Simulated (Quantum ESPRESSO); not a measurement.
# NbC (Fm-3m): coupling and resistivity with EPW

How strongly do phonons scatter the electrons of NbC (Fm-3m), and how dense must the meshes be?

Program: Quantum ESPRESSO 7.5. Level of theory: DFT PBE, scalar-relativistic, plane waves, PseudoDojo 0.4.1 norm-conserving pseudopotentials. Results are calculated unless marked as measured.

The experiments to compare with:

For NbC (pressed powder pellet), “Superconductivity and topological aspects of the rock-salt carbides NbC and TaC” (2020, arxiv:2006.02321) gives, by specific heat: Sommerfeld coefficient γ (normal-state electronic specific-heat coefficient) 3 ± 0.4 mJ/(mol K²).

For NbC (single crystal grown from Co flux), “Superconductivity and Fermi Surface Nesting in the Candidate Dirac Semimetal NbC” (2020, arxiv:2010.14259) gives, by magnetic susceptibility (ZFC/FC, 20 Oe): superconducting transition temperature (Tc from magnetic susceptibility) 11.5 K.

## 1. Set-up

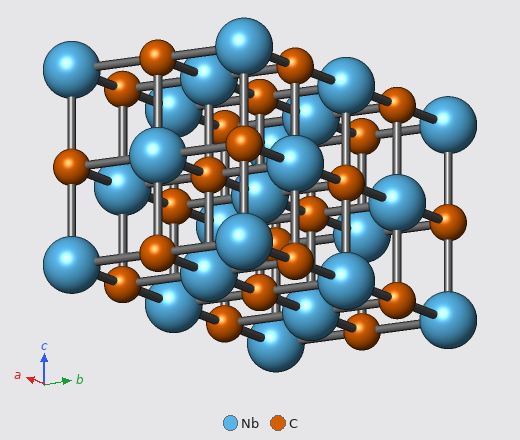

Start, viewed from a free direction; niobium blue, carbon orange. 2×1×1 cells are drawn. This picture shows the conventional cell, with its axes. Some periodic images of atoms are drawn too.

## 2. Relaxation

The cell is relaxed under the functional used for all that follows.

relax.in reads:

```
 &control
    calculation='vc-relax',
    prefix='x',
    outdir='./tmp',
    pseudo_dir='./pseudo',
    tprnfor=.true.,
    tstress=.true.,
    etot_conv_thr=1.0d-05,
    forc_conv_thr=4.0d-04,
 /
 &system
    ibrav=0,
    nat=2,
    ntyp=2,
    ecutwfc=82.0,
    occupations='smearing',
    smearing='mv',
    degauss=0.02,
 /
 &electrons
    conv_thr=1.0d-11,
 /
 &ions
 /
 &cell
    press_conv_thr=0.4,
 /
ATOMIC_SPECIES
 Nb     92.9064  Nb.upf
 C      12.0110  C.upf
CELL_PARAMETERS angstrom
     0.000000000    2.234550000    2.234550000
     2.234550000    0.000000000    2.234550000
     2.234550000    2.234550000    0.000000000
ATOMIC_POSITIONS crystal
 Nb     0.000000000   0.000000000   0.000000000
 C      0.500000000   0.500000000   0.500000000
K_POINTS automatic
 9 9 9 0 0 0
```

Launch:

```
OMP_NUM_THREADS=1 mpirun -n 8 pw.x -nk 8 -in relax.in > relax.out
```

The log of the run:

```text
Program PWSCF v.7.5

     This program is part of the open-source Quantum ESPRESSO suite
     for quantum simulation of materials; please cite
         "P. Giannozzi et al., J. Phys.:Condens. Matter 21 395502 (2009);
         "P. Giannozzi et al., J. Phys.:Condens. Matter 29 465901 (2017);
         "P. Giannozzi et al., J. Chem. Phys. 152 154105 (2020);
     in publications or presentations arising from this work. More details at

     Message from routine setup:
     using ibrav=0 with symmetry is DISCOURAGED, use correct ibrav instead

     G-vector sticks info
     --------------------
     sticks:   dense  smooth     PW     G-vecs:    dense   smooth      PW
     Sum         805     805    253                15089    15089    2637

     Using Slab Decomposition

     bravais-lattice index     =            0
     lattice parameter (alat)  =       5.9718  a.u.
     unit-cell volume          =     150.5902 (a.u.)^3
     number of atoms/cell      =            2
     number of atomic types    =            2
     number of electrons       =        17.00
     number of Kohn-Sham states=           13
     kinetic-energy cutoff     =      82.0000  Ry
     charge density cutoff     =     328.0000  Ry
     scf convergence threshold =      1.0E-11
     mixing beta               =       0.7000
     number of iterations used =            8  plain     mixing
     energy convergence thresh.=      1.0E-05
     force convergence thresh. =      4.0E-04
     press convergence thresh. =      4.0E-01
     Exchange-correlation= PBE
                           (   1   4   3   4   0   0   0)
     nstep                     =           50

     celldm(1)=   5.971782  celldm(2)=   0.000000  celldm(3)=   0.000000
     celldm(4)=   0.000000  celldm(5)=   0.000000  celldm(6)=   0.000000

     crystal axes: (cart. coord. in units of alat)
               a(1) = (   0.000000   0.707107   0.707107 )
               a(2) = (   0.707107   0.000000   0.707107 )
               a(3) = (   0.707107   0.707107   0.000000 )
[...]
estimated scf accuracy    <       1.06675575 Ry
     estimated scf accuracy    <       2.35493688 Ry
     estimated scf accuracy    <       0.01197061 Ry
     estimated scf accuracy    <       0.00823608 Ry
     estimated scf accuracy    <       0.01175331 Ry
     estimated scf accuracy    <       0.00195508 Ry
     estimated scf accuracy    <       0.00112590 Ry
     estimated scf accuracy    <       0.00024821 Ry
     estimated scf accuracy    <       0.00001267 Ry
     estimated scf accuracy    <       0.00002106 Ry
     estimated scf accuracy    <       0.00000030 Ry
     estimated scf accuracy    <       0.00000019 Ry
     estimated scf accuracy    <       0.00000007 Ry
     estimated scf accuracy    <       0.00000001 Ry
     estimated scf accuracy    <          2.3E-09 Ry
     estimated scf accuracy    <          9.4E-10 Ry
     estimated scf accuracy    <          1.7E-09 Ry
     estimated scf accuracy    <          5.3E-10 Ry
     estimated scf accuracy    <          6.9E-11 Ry
     estimated scf accuracy    <          2.4E-12 Ry
     the Fermi energy is    18.7484 ev
!    total energy              =    -136.69913998 Ry
     estimated scf accuracy    <          4.7E-15 Ry
     convergence has been achieved in  21 iterations
          total   stress  (Ry/bohr**3)                   (kbar)     P=        0.22
   JOB DONE.
```

Run time: 12 s. Hardware: 8 MPI ranks of Arm Neoverse V2, shared host; 92 s of CPU time.

This step gave:

| Quantity | Value |
| --- | --- |
| free energy | -1859.8865 eV |
| pressure | 0.02200 GPa |
| volume per atom | 11.29 Å³/atom |

The volume ends at 11.29 Å³ an atom, +1.2 % from the start.

## 3. Ground state

Linear response needs a tightly converged ground state.

scf.in reads:

```
 &control
    calculation='scf',
    prefix='x',
    outdir='./tmp',
    pseudo_dir='./pseudo',
    tprnfor=.true.,
    tstress=.true.,
 /
 &system
    ibrav=0,
    nat=2,
    ntyp=2,
    ecutwfc=82.0,
    occupations='smearing',
    smearing='mv',
    degauss=0.02,
 /
 &electrons
    conv_thr=1.0d-12,
 /
ATOMIC_SPECIES
 Nb     92.9064  Nb.upf
 C      12.0110  C.upf
CELL_PARAMETERS angstrom
     0.000000000    2.243214800    2.243214800
     2.243214800    0.000000000    2.243214800
     2.243214800    2.243214800    0.000000000
ATOMIC_POSITIONS crystal
 Nb     0.000000000   0.000000000   0.000000000
 C      0.500000000   0.500000000   0.500000000
K_POINTS automatic
 9 9 9 0 0 0
```

Launch:

```
OMP_NUM_THREADS=1 mpirun -n 8 pw.x -nk 8 -in scf.in > scf.out
```

The log of the run:

```text
[banner, memory and clock lines left out]
[...]
number of Kohn-Sham states=           13
     number of k points=    35  Marzari-Vanderbilt smearing, width (Ry)=  0.0200
     estimated scf accuracy    <       1.06268238 Ry
     estimated scf accuracy    <       2.34641832 Ry
     estimated scf accuracy    <       0.01293369 Ry
     estimated scf accuracy    <       0.00901401 Ry
     estimated scf accuracy    <       0.01156537 Ry
     estimated scf accuracy    <       0.00230162 Ry
     estimated scf accuracy    <       0.00116666 Ry
     estimated scf accuracy    <       0.00025176 Ry
     estimated scf accuracy    <       0.00000189 Ry
     estimated scf accuracy    <       0.00001537 Ry
     estimated scf accuracy    <       0.00000040 Ry
     estimated scf accuracy    <          9.0E-09 Ry
     estimated scf accuracy    <          7.1E-11 Ry
     estimated scf accuracy    <          8.6E-11 Ry
     estimated scf accuracy    <          9.5E-12 Ry
     estimated scf accuracy    <          2.2E-12 Ry
     estimated scf accuracy    <          1.5E-12 Ry
     the Fermi energy is    18.7484 ev
!    total energy              =    -136.69913998 Ry
     estimated scf accuracy    <          2.7E-13 Ry
     convergence has been achieved in  18 iterations
          total   stress  (Ry/bohr**3)                   (kbar)     P=        0.22
```

Run time: 3.9 s. Hardware: 8 MPI ranks.

This step gave:

- Fermi energy: 18.75 eV

The Fermi level lies at 18.75 eV and the pressure is 0.022 GPa.

[end of part 1 of 5]

[The logs of pw.x and epw.x are selected lines.]

[Logs are printed without paths, hosts, clocks, repeated set-up lines and the standing remarks that a program may print on its own settings, such as how far it seeks lower states.]

[Hosts, paths, dates, database ids (printed as entryN), source tags and the programs' standing remarks are cut or masked in the printed files.]
